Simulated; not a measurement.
**H4O3SZr: a short trajectory**

What does H4O3SZr do in its first 10 fs with a Langevin thermostat, with the temperature set to 1500 K?

The runs use an electronic-structure code, Gaussian basis; r2SCAN/def2-SVP with D3(BJ) dispersion.

### Step 1. The relaxed structure

The geometry comes from an earlier relaxation with PBE0-D4 in a triple-zeta def2 set; it is a stationary point, not always the lowest conformer. Zr takes the def2 core potential; no spin-orbit term is included.

SMILES `[OH][Zr]([OH])([OH])[SH]`, 9 atoms, charge 0, spin multiplicity 1.

Atoms are counted from 1 here; the program's logs count them from 0.

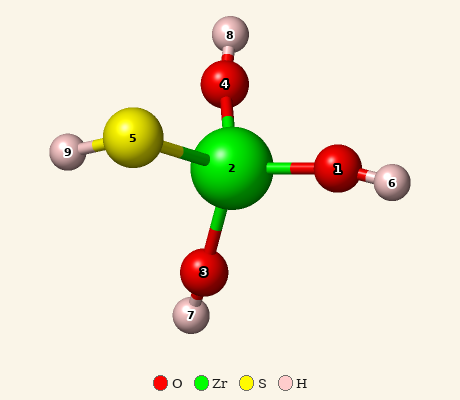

The structure; oxygen red, zirconium green, sulfur yellow, hydrogen pink; atoms are numbered from 1 in the order of the file.

### Step 2. The run

The input, in.yaml:

```yaml
crystal:
  periodic: [false, false, false]
  atoms:
    - {symbol: O, position_ang: [-0.633322, 1.855435, -0.635481]}
    - {symbol: Zr, position_ang: [-0.050958, 0.131625, -0.043461]}
    - {symbol: O, position_ang: [-0.095076, -1.192138, -1.429831]}
    - {symbol: O, position_ang: [-1.092543, -0.492283, 1.440863]}
    - {symbol: S, position_ang: [2.298026, 0.473300, 0.675926]}
    - {symbol: H, position_ang: [-1.012753, 2.571731, -1.135929]}
    - {symbol: H, position_ang: [-0.300707, -1.954972, -1.961214]}
    - {symbol: H, position_ang: [-1.605614, -0.544993, 2.241183]}
    - {symbol: H, position_ang: [2.492956, -0.847705, 0.847944]}
basis:
  gaussian: {orbitals: def2-SVP}
hamiltonian: {xc: {name: r2SCAN}, dispersion: d3bj}
md: {timestep: 0.5 fs, n_steps: 20, ensemble: nvt_langevin, temperature: 1500, initial_velocities: maxwell_boltzmann, friction: 0.01, seed: 84}
```

The run is started by

```console
$ dft run in.yaml --threads 4 --pin off --events-out ev --progress --plain --max-ram 10444MiB
```

The log of the run:

```text
Warning: the engine holds no damping parameters fitted to this dispersion correction and functional, so the run takes those fitted to r2scan beside the three-body term, which d3bj leaves out (hamiltonian.dispersion, under Limitations)
Functional definition: r2SCAN
  name "r2SCAN"
  cite "Furness, Kaplan, Ning, Perdew & Sun, J. Phys. Chem. Lett. 11, 8208 (2020) doi:10.1021/acs.jpclett.0c02405"
  cite "Furness, Kaplan, Ning, Perdew & Sun, J. Phys. Chem. Lett. 11, 9248 (2020) doi:10.1021/acs.jpclett.0c03077"
  parent r2scan
  parameter k0 = 0.174
  parameter k1 = 0.065
  parameter a1 = 4.9479
  exchange = r2scan_x(k0 = k0, k1 = k1, a1 = a1)
  correlation = r2scan_c
1144 factors; their error is unknown
mean field evaluation 1: about -18301.9110 eV, gradient 9.5e1 eV
mean field evaluation 2: about -18182.9220 eV, gradient 2.5e2 eV
mean field evaluation 4: about -18317.1007 eV, gradient 1.4e1 eV
mean field evaluation 8: about -18317.6761 eV, gradient 1.8e-1 eV
mean field evaluation 16: about -18317.6395 eV, gradient 6.9e-4 eV
mean field -18317.63946512 eV, -673.1608342013 hartree, gradient 3.6e-5 eV, S^2 0.000000; 0 other end points of the search recorded, 0 dependent functions left out
the calculation of the forces begins
reference -18317.63949887 eV, -673.1608354416 hartree; 28, 28 occupied and 83, 83 virtual orbitals, 1144 factors
md step     0: t =     0.00 fs  T =  1333.3 K  F+E_penalty+E_count = -18317.69377614 eV  E_kin = 1.551120 eV  (30 SCF iters)
these checks for a lower state are left out or cut short: starts, cluster_reference, orbital_swaps, neighbouring_geometries, increment
1144 factors; their error is unknown
mean field -18317.58709659 eV, -673.1589096931 hartree, gradient 1.2e-5 eV, S^2 0.000000; 0 other end points of the search recorded, 0 dependent functions left out
the calculation of the forces begins
reference -18317.58713038 eV, -673.1589109350 hartree; 28, 28 occupied and 83, 83 virtual orbitals, 1144 factors
md step     1: t =     0.50 fs  T =  1259.5 K  F+E_penalty+E_count = -18317.64136320 eV  E_kin = 1.465182 eV  (31 SCF iters)
these checks for a lower state are left out or cut short: starts, cluster_reference, orbital_swaps, neighbouring_geometries, increment
1144 factors; their error is unknown
mean field evaluation 32: about -18317.4549 eV, gradient 1.2e-5 eV
mean field -18317.45492455 eV, -673.1540524604 hartree, gradient 1.2e-5 eV, S^2 0.000000; 0 other end points of the search recorded, 0 dependent functions left out
the calculation of the forces begins
reference -18317.45495836 eV, -673.1540537030 hartree; 28, 28 occupied and 83, 83 virtual orbitals, 1144 factors
md step     2: t =     1.00 fs  T =  1214.3 K  F+E_penalty+E_count = -18317.50915022 eV  E_kin = 1.412603 eV  (32 SCF iters)
these checks for a lower state are left out or cut short: starts, cluster_reference, orbital_swaps, neighbouring_geometries, increment
1144 factors; their error is unknown
mean field -18317.32758102 eV, -673.1493726721 hartree, gradient 1.2e-5 eV, S^2 0.000000; 0 other end points of the search recorded, 0 dependent functions left out
the calculation of the forces begins
reference -18317.32761484 eV, -673.1493739148 hartree; 28, 28 occupied and 83, 83 virtual orbitals, 1144 factors
md step     3: t =     1.50 fs  T =  1054.9 K  F+E_penalty+E_count = -18317.38176503 eV  E_kin = 1.227194 eV  (31 SCF iters)
these checks for a lower state are left out or cut short: starts, cluster_reference, orbital_swaps, neighbouring_geometries, increment
1144 factors; their error is unknown
mean field -18317.26396082 eV, -673.1470346726 hartree, gradient 1.3e-5 eV, S^2 0.000000; 0 other end points of the search recorded, 0 dependent functions left out
the calculation of the forces begins
reference -18317.26399463 eV, -673.1470359152 hartree; 28, 28 occupied and 83, 83 virtual orbitals, 1144 factors
md step     4: t =     2.00 fs  T =   949.1 K  F+E_penalty+E_count = -18317.31809688 eV  E_kin = 1.104182 eV  (32 SCF iters)
these checks for a lower state are left out or cut short: starts, cluster_reference, orbital_swaps, neighbouring_geometries, increment
1144 factors; their error is unknown
mean field -18317.26497670 eV, -673.1470720056 hartree, gradient 1.3e-5 eV, S^2 0.000000; 0 other end points of the search recorded, 0 dependent functions left out
the calculation of the forces begins
reference -18317.26501050 eV, -673.1470732478 hartree; 28, 28 occupied and 83, 83 virtual orbitals, 1144 factors
md step     5: t =     2.50 fs  T =   960.1 K  F+E_penalty+E_count = -18317.31905769 eV  E_kin = 1.116969 eV  (32 SCF iters)
these checks for a lower state are left out or cut short: starts, cluster_reference, orbital_swaps, neighbouring_geometries, increment
1144 factors; their error is unknown
mean field -18317.30801038 eV, -673.1486534641 hartree, gradient 1.3e-5 eV, S^2 0.000000; 0 other end points of the search recorded, 0 dependent functions left out
the calculation of the forces begins
reference -18317.30804417 eV, -673.1486547058 hartree; 28, 28 occupied and 83, 83 virtual orbitals, 1144 factors
md step     6: t =     3.00 fs  T =  1040.9 K  F+E_penalty+E_count = -18317.36203808 eV  E_kin = 1.210880 eV  (31 SCF iters)
these checks for a lower state are left out or cut short: starts, cluster_reference, orbital_swaps, neighbouring_geometries, increment
1144 factors; their error is unknown
mean field evaluation 64: about -18317.3720 eV, gradient 7.8e-2 eV
mean field -18317.37204747 eV, -673.1510067838 hartree, gradient 1.3e-5 eV, S^2 0.000000; 0 other end points of the search recorded, 0 dependent functions left out
the calculation of the forces begins
reference -18317.37208125 eV, -673.1510080252 hartree; 28, 28 occupied and 83, 83 virtual orbitals, 1144 factors
md step     7: t =     3.50 fs  T =  1096.0 K  F+E_penalty+E_count = -18317.42603458 eV  E_kin = 1.274984 eV  (32 SCF iters)
these checks for a lower state are left out or cut short: starts, cluster_reference, orbital_swaps, neighbouring_geometries, increment
1144 factors; their error is unknown
mean field -18317.43399006 eV, -673.1532831321 hartree, gradient 1.3e-5 eV, S^2 0.000000; 0 other end points of the search recorded, 0 dependent functions left out
the calculation of the forces begins
reference -18317.43402384 eV, -673.1532843735 hartree; 28, 28 occupied and 83, 83 virtual orbitals, 1144 factors
md step     8: t =     4.00 fs  T =  1129.6 K  F+E_penalty+E_count = -18317.48795324 eV  E_kin = 1.314080 eV  (32 SCF iters)
these checks for a lower state are left out or cut short: starts, cluster_reference, orbital_swaps, neighbouring_geometries, increment
1144 factors; their error is unknown
mean field -18317.46848359 eV, -673.1545507458 hartree, gradient 1.4e-5 eV, S^2 0.000000; 0 other end points of the search recorded, 0 dependent functions left out
the calculation of the forces begins
reference -18317.46851738 eV, -673.1545519877 hartree; 28, 28 occupied and 83, 83 virtual orbitals, 1144 factors
md step     9: t =     4.50 fs  T =  1139.3 K  F+E_penalty+E_count = -18317.52244356 eV  E_kin = 1.325369 eV  (30 SCF iters)
these checks for a lower state are left out or cut short: starts, cluster_reference, orbital_swaps, neighbouring_geometries, increment
1144 factors; their error is unknown
mean field -18317.44533737 eV, -673.1537001380 hartree, gradient 1.4e-5 eV, S^2 0.000000; 0 other end points of the search recorded, 0 dependent functions left out
the calculation of the forces begins
reference -18317.44537118 eV, -673.1537013806 hartree; 28, 28 occupied and 83, 83 virtual orbitals, 1144 factors
md step    10: t =     5.00 fs  T =  1167.1 K  F+E_penalty+E_count = -18317.49931100 eV  E_kin = 1.357777 eV  (31 SCF iters)
these checks for a lower state are left out or cut short: starts, cluster_reference, orbital_swaps, neighbouring_geometries, increment
1144 factors; their error is unknown
mean field evaluation 96: about -18317.3521 eV, gradient 1.5e-5 eV
mean field -18317.35210061 eV, -673.1502737504 hartree, gradient 1.5e-5 eV, S^2 0.000000; 0 other end points of the search recorded, 0 dependent functions left out
the calculation of the forces begins
reference -18317.35213445 eV, -673.1502749939 hartree; 28, 28 occupied and 83, 83 virtual orbitals, 1144 factors
md step    11: t =     5.50 fs  T =  1063.9 K  F+E_penalty+E_count = -18317.40609899 eV  E_kin = 1.237655 eV  (30 SCF iters)
these checks for a lower state are left out or cut short: starts, cluster_reference, orbital_swaps, neighbouring_geometries, increment
1144 factors; their error is unknown
mean field -18317.21892756 eV, -673.1453797311 hartree, gradient 1.5e-5 eV, S^2 0.000000; 0 other end points of the search recorded, 0 dependent functions left out
the calculation of the forces begins
reference -18317.21896144 eV, -673.1453809760 hartree; 28, 28 occupied and 83, 83 virtual orbitals, 1144 factors
md step    12: t =     6.00 fs  T =   883.8 K  F+E_penalty+E_count = -18317.27295806 eV  E_kin = 1.028105 eV  (31 SCF iters)
these checks for a lower state are left out or cut short: starts, cluster_reference, orbital_swaps, neighbouring_geometries, increment
1144 factors; their error is unknown
mean field -18317.12172694 eV, -673.1418076742 hartree, gradient 1.5e-5 eV, S^2 0.000000; 0 other end points of the search recorded, 0 dependent functions left out
the calculation of the forces begins
reference -18317.12176087 eV, -673.1418089209 hartree; 28, 28 occupied and 83, 83 virtual orbitals, 1144 factors
md step    13: t =     6.50 fs  T =   769.4 K  F+E_penalty+E_count = -18317.17578708 eV  E_kin = 0.895045 eV  (32 SCF iters)
these checks for a lower state are left out or cut short: starts, cluster_reference, orbital_swaps, neighbouring_geometries, increment
1144 factors; their error is unknown
mean field -18317.12916888 eV, -673.1420811604 hartree, gradient 1.5e-5 eV, S^2 0.000000; 0 other end points of the search recorded, 0 dependent functions left out
the calculation of the forces begins
reference -18317.12920287 eV, -673.1420824093 hartree; 28, 28 occupied and 83, 83 virtual orbitals, 1144 factors
md step    14: t =     7.00 fs  T =   771.5 K  F+E_penalty+E_count = -18317.18324715 eV  E_kin = 0.897559 eV  (33 SCF iters)
these checks for a lower state are left out or cut short: starts, cluster_reference, orbital_swaps, neighbouring_geometries, increment
1144 factors; their error is unknown
mean field -18317.22779215 eV, -673.1457054985 hartree, gradient 1.5e-5 eV, S^2 0.000000; 0 other end points of the search recorded, 0 dependent functions left out
the calculation of the forces begins
reference -18317.22782620 eV, -673.1457067497 hartree; 28, 28 occupied and 83, 83 virtual orbitals, 1144 factors
md step    15: t =     7.50 fs  T =   857.1 K  F+E_penalty+E_count = -18317.28187769 eV  E_kin = 0.997100 eV  (33 SCF iters)
these checks for a lower state are left out or cut short: starts, cluster_reference, orbital_swaps, neighbouring_geometries, increment
1144 factors; their error is unknown
mean field evaluation 128: about -18317.3212 eV, gradient 2.7e-5 eV
mean field -18317.32120602 eV, -673.1491383948 hartree, gradient 1.4e-5 eV, S^2 0.000000; 0 other end points of the search recorded, 0 dependent functions left out
the calculation of the forces begins
reference -18317.32124011 eV, -673.1491396479 hartree; 28, 28 occupied and 83, 83 virtual orbitals, 1144 factors
md step    16: t =     8.00 fs  T =   851.1 K  F+E_penalty+E_count = -18317.37528622 eV  E_kin = 0.990125 eV  (33 SCF iters)
these checks for a lower state are left out or cut short: starts, cluster_reference, orbital_swaps, neighbouring_geometries, increment
1144 factors; their error is unknown
mean field -18317.33785965 eV, -673.1497504048 hartree, gradient 1.4e-5 eV, S^2 0.000000; 0 other end points of the search recorded, 0 dependent functions left out
the calculation of the forces begins
reference -18317.33789377 eV, -673.1497516586 hartree; 28, 28 occupied and 83, 83 virtual orbitals, 1144 factors
md step    17: t =     8.50 fs  T =   805.7 K  F+E_penalty+E_count = -18317.39192658 eV  E_kin = 0.937305 eV  (32 SCF iters)
these checks for a lower state are left out or cut short: starts, cluster_reference, orbital_swaps, neighbouring_geometries, increment
1144 factors; their error is unknown
mean field -18317.27407216 eV, -673.1474062575 hartree, gradient 1.4e-5 eV, S^2 0.000000; 0 other end points of the search recorded, 0 dependent functions left out
the calculation of the forces begins
reference -18317.27410628 eV, -673.1474075115 hartree; 28, 28 occupied and 83, 83 virtual orbitals, 1144 factors
md step    18: t =     9.00 fs  T =   725.1 K  F+E_penalty+E_count = -18317.32812720 eV  E_kin = 0.843488 eV  (31 SCF iters)
these checks for a lower state are left out or cut short: starts, cluster_reference, orbital_swaps, neighbouring_geometries, increment
1144 factors; their error is unknown
mean field -18317.16593281 eV, -673.1434322099 hartree, gradient 1.4e-5 eV, S^2 0.000000; 0 other end points of the search recorded, 0 dependent functions left out
the calculation of the forces begins
reference -18317.16596693 eV, -673.1434334636 hartree; 28, 28 occupied and 83, 83 virtual orbitals, 1144 factors
1144 factors; their error is unknown
mean field evaluation 160: about -18317.1877 eV, gradient 2.4e0 eV
mean field -18317.16593281 eV, -673.1434322099 hartree, gradient 1.5e-5 eV, S^2 0.000000; 1 other end points of the search recorded, 0 dependent functions left out
the calculation of the forces begins
reference -18317.16596693 eV, -673.1434334636 hartree; 28, 28 occupied and 83, 83 virtual orbitals, 1144 factors
md step    19: t =     9.50 fs  T =   614.6 K  F+E_penalty+E_count = -18317.21997762 eV  E_kin = 0.714947 eV  (32 SCF iters)
these checks for a lower state are left out or cut short: starts, cluster_reference, orbital_swaps, neighbouring_geometries, increment
1144 factors; their error is unknown
mean field -18317.06656034 eV, -673.1397803389 hartree, gradient 1.4e-5 eV, S^2 0.000000; 0 other end points of the search recorded, 0 dependent functions left out
the calculation of the forces begins
reference -18317.06659444 eV, -673.1397815918 hartree; 28, 28 occupied and 83, 83 virtual orbitals, 1144 factors
1144 factors; their error is unknown
mean field evaluation 192: about -18317.1040 eV, gradient 1.3e-1 eV
mean field -18317.06656034 eV, -673.1397803389 hartree, gradient 1.5e-5 eV, S^2 0.000000; 1 other end points of the search recorded, 0 dependent functions left out
the calculation of the forces begins
reference -18317.06659444 eV, -673.1397815918 hartree; 28, 28 occupied and 83, 83 virtual orbitals, 1144 factors
md step    20: t =    10.00 fs  T =   611.2 K  F+E_penalty+E_count = -18317.12058813 eV  E_kin = 0.711046 eV  (31 SCF iters)
Total energy: -18317.12062222 eV, -673.1417670764 hartree
Atom 0 at    -0.700769     1.970016    -0.680473 Å, force     1.996329    -2.626634     0.911048 eV/Å
Atom 1 at    -0.044378     0.127613    -0.037381 Å, force    -0.851840     2.348861     0.985738 eV/Å
Atom 2 at    -0.059740    -1.131389    -1.446230 Å, force     0.543621     0.593980     0.472827 eV/Å
Atom 3 at    -0.970455    -0.552827     1.544888 Å, force    -1.814595    -0.564493     1.456460 eV/Å
Atom 4 at     2.271048     0.468157     0.674636 Å, force    -0.114847     2.208183    -0.301921 eV/Å
Atom 5 at    -1.572387     2.293677    -0.782330 Å, force    -1.500586     0.740020    -0.229154 eV/Å
Atom 6 at    -0.485418    -1.775826    -1.960338 Å, force    -0.759391    -1.451296    -1.221773 eV/Å
Atom 7 at    -1.611388    -0.827595     2.308830 Å, force     2.043318     0.836619    -2.382856 eV/Å
Atom 8 at     2.603063    -0.754784     0.879694 Å, force     0.457990    -2.085240     0.309631 eV/Å
Dipole moment:    -0.893387    -0.596085    -0.010681 e Å
```

It took 60 s on 4 threads of Arm Neoverse V1, shared host.

### Step 3. The trajectory

Step by step, with energies from the first frame:

| time (fs) | T (K) | potential (meV) | O4–H8 (Å) |
| --- | --- | --- | --- |
| 0.0 | 1333 | 0.0 | 0.952 |
| 0.5 | 1259 | 52.4 | 0.990 |
| 1.0 | 1214 | 184.6 | 1.025 |
| 1.5 | 1055 | 312.0 | 1.050 |
| 2.0 | 949 | 375.7 | 1.064 |
| 2.5 | 960 | 374.7 | 1.068 |
| 3.0 | 1041 | 331.7 | 1.061 |
| 3.5 | 1096 | 267.7 | 1.044 |
| 4.0 | 1130 | 205.8 | 1.018 |
| 4.5 | 1139 | 171.3 | 0.986 |
| 5.0 | 1167 | 194.5 | 0.950 |
| 5.5 | 1064 | 287.7 | 0.916 |
| 6.0 | 884 | 420.8 | 0.888 |
| 6.5 | 769 | 518.0 | 0.872 |
| 7.0 | 772 | 510.5 | 0.873 |
| 7.5 | 857 | 411.9 | 0.889 |
| 8.0 | 851 | 318.5 | 0.917 |
| 8.5 | 806 | 301.8 | 0.951 |
| 9.0 | 725 | 365.6 | 0.983 |
| 9.5 | 615 | 473.8 | 1.012 |
| 10.0 | 611 | 573.2 | 1.034 |

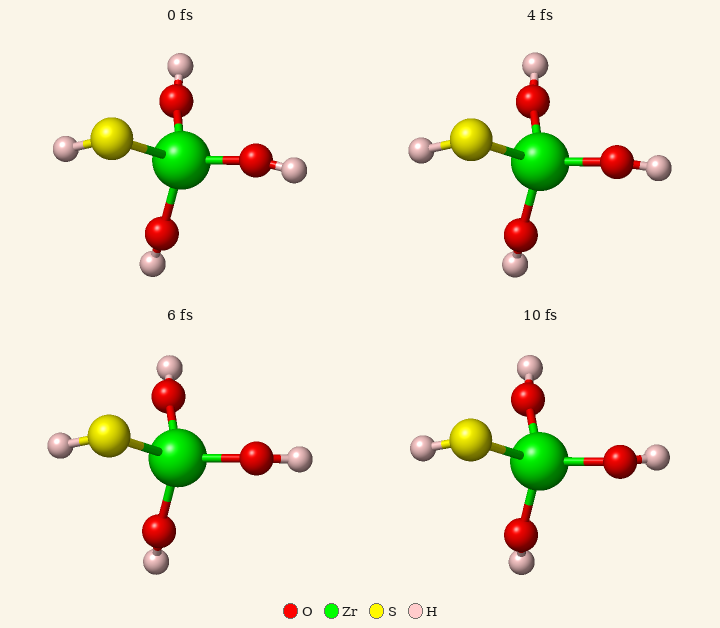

Four frames; sticks are those of the first frame.

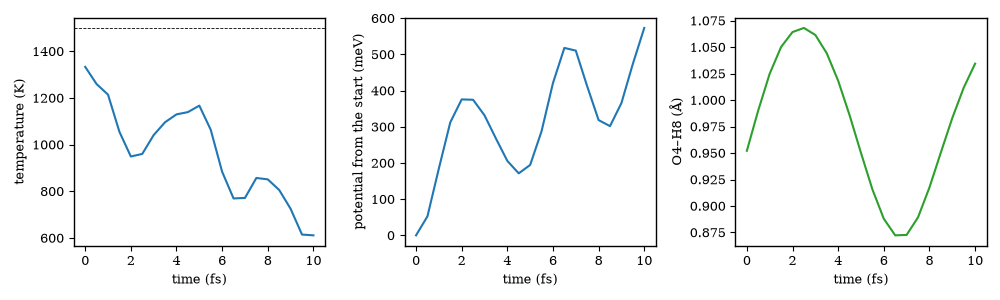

Temperature (the set value dashed), potential energy and the bond that swings most.

Positions (Å) and forces (eV/Å) at 10.0 fs:

```xyz
9

O    -0.701    1.970   -0.680    1.996   -2.627    0.911
Zr   -0.044    0.128   -0.037   -0.852    2.349    0.986
O    -0.060   -1.131   -1.446    0.544    0.594    0.473
O    -0.970   -0.553    1.545   -1.815   -0.564    1.456
S     2.271    0.468    0.675   -0.115    2.208   -0.302
H    -1.572    2.294   -0.782   -1.501    0.740   -0.229
H    -0.485   -1.776   -1.960   -0.759   -1.451   -1.222
H    -1.611   -0.828    2.309    2.043    0.837   -2.383
H     2.603   -0.755    0.880    0.458   -2.085    0.310
```

### Step 4. Outcome

| quantity | value |
| --- | --- |
| length | 20 steps of 0.5 fs |
| temperature, first and last frame | 1333, 611 K |
| temperature, second half | mean 829 K, from 611 to 1167 K |
| swing of the potential | 573 meV |
| range of O4–H8 | 0.872 to 1.068 Å |

In words: The temperature starts at 1333 K and ranges from 611 to 1333 K; in so small a system it swings widely. The first value differs from the one set because the log counts other degrees of freedom than the draw of velocities did. O4–H8 swings most, by 0.20 Å; no bond breaks. A run of 10 fs gives no averages.
